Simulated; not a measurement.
Al3F4 (charge −1): single-point calculation

System: Al3F4, charge −1.
Method: RKS rPW86-PBE/6-31++G**.

The geometry comes from this level: PBE0-D4/def2-SVPD. Figures and captions count atoms from 1; the log counts them from 0 in places.

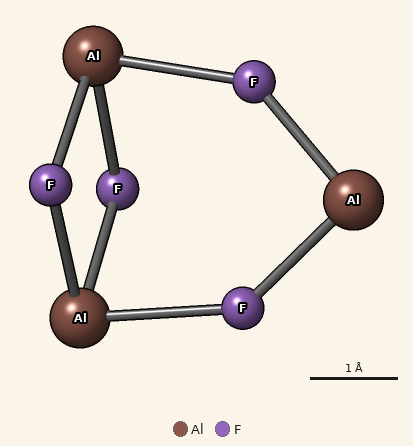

**Figure 1.** The structure (ball-and-stick view, seen at a tilt). Sticks mark near contacts.

### Input
```yaml
crystal:
  periodic: [false, false, false]
  atoms:
    - {symbol: Al, position_ang: [0.838765, 1.621765, -0.070583]}
    - {symbol: Al, position_ang: [0.056607, -0.724907, 1.676518]}
    - {symbol: Al, position_ang: [-0.983529, -0.979450, -1.756130]}
    - {symbol: F, position_ang: [-0.568840, 1.004576, 1.094662]}
    - {symbol: F, position_ang: [-0.754825, -1.435544, 0.003893]}
    - {symbol: F, position_ang: [1.489976, -0.080733, 0.558556]}
    - {symbol: F, position_ang: [-0.078154, 0.594293, -1.506906]}
basis:
  gaussian: {orbitals: "6-31++G**"}
total_charge: -1
hamiltonian: {xc: {name: rPW86-PBE}}
scf: {lower_state_search: off}
output: {forces: true}
```

Run as:
```bash
dft run in.yaml --threads 4 --pin off --events-out ev --progress --plain --max-ram 4787MiB
```

### Log
```
Functional definition: rPW86-PBE
  name "rPW86-PBE"
  cite "Murray, Lee & Langreth, J. Chem. Theory Comput. 5, 2754 (2009) doi:10.1021/ct900365q"
  cite "Perdew, Burke & Ernzerhof, Phys. Rev. Lett. 77, 3865 (1996) doi:10.1103/PhysRevLett.77.3865"
  parent pbe
  exchange = rpw86_x
  correlation = pbe_c
these checks for a lower state are left out or cut short: stability, starts, cluster_reference, orbital_swaps, neighbouring_geometries, increment
1279 factors; their error is unknown
mean field evaluation 1: about -30706.2699 eV, gradient 2.4e1 eV
mean field evaluation 2: about -30704.5388 eV, gradient 4.4e1 eV
mean field evaluation 4: about -30707.3037 eV, gradient 7.5e-1 eV
mean field evaluation 8: about -30707.1962 eV, gradient 1.7e-1 eV
mean field evaluation 16: about -30707.1963 eV, gradient 1.7e-4 eV
mean field -30707.19628071 eV, -1128.4686492308 hartree, gradient 9.1e-6 eV, S^2 0.000000; 0 other end points of the search recorded, 0 dependent functions left out
the calculation of the forces begins
reference -30707.19639072 eV, -1128.4686532738 hartree; 38, 38 occupied and 107, 107 virtual orbitals, 1279 factors
Total energy: -30707.19639072 eV, -1128.4686532738 hartree
Atom 0 at     0.838765     1.621765    -0.070583 Å, force     0.216173     0.447556    -0.072779 eV/Å
Atom 1 at     0.056607    -0.724907     1.676518 Å, force    -0.013465    -0.240174     0.437247 eV/Å
Atom 2 at    -0.983529    -0.979450    -1.756130 Å, force    -0.202810    -0.201413    -0.362304 eV/Å
Atom 3 at    -0.568840     1.004576     1.094662 Å, force    -0.424872     0.305471     0.222275 eV/Å
Atom 4 at    -0.754825    -1.435544     0.003893 Å, force    -0.148844    -0.340388     0.114922 eV/Å
Atom 5 at     1.489976    -0.080733     0.558556 Å, force     0.533466    -0.200270    -0.027778 eV/Å
Atom 6 at    -0.078154     0.594293    -1.506906 Å, force     0.040352     0.229217    -0.311582 eV/Å
Dipole moment:    -0.184307    -0.186816    -0.332339 e Å
Checks for a lower state left out: stability, starts, cluster_reference, orbital_swaps, neighbouring_geometries, increment
```

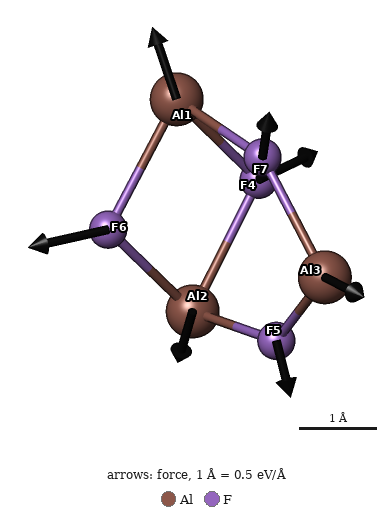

**Figure 2.** Forces on the atoms as black arrows (ball-and-stick view, seen at a tilt; atoms are numbered from 1 in the order of the input). The largest act on F4, F6 (0.57 eV/Å); Al1, Al2 (0.50 eV/Å); Al3 (0.46 eV/Å); F5, F7 (0.39 eV/Å). The geometry is not a stationary point of this energy.

### Results in brief

| quantity | value |
| --- | --- |
| outcome | converged |
| total energy | −30707.1964 eV |
| largest force (length of the vector) | 0.570 eV/Å |
| hardware | 4 threads of Arm Neoverse N1, 23 GiB of memory available, shared host |
| wall time | 6 s (CPU time 22 s) |
| peak memory | 0.22 GiB |
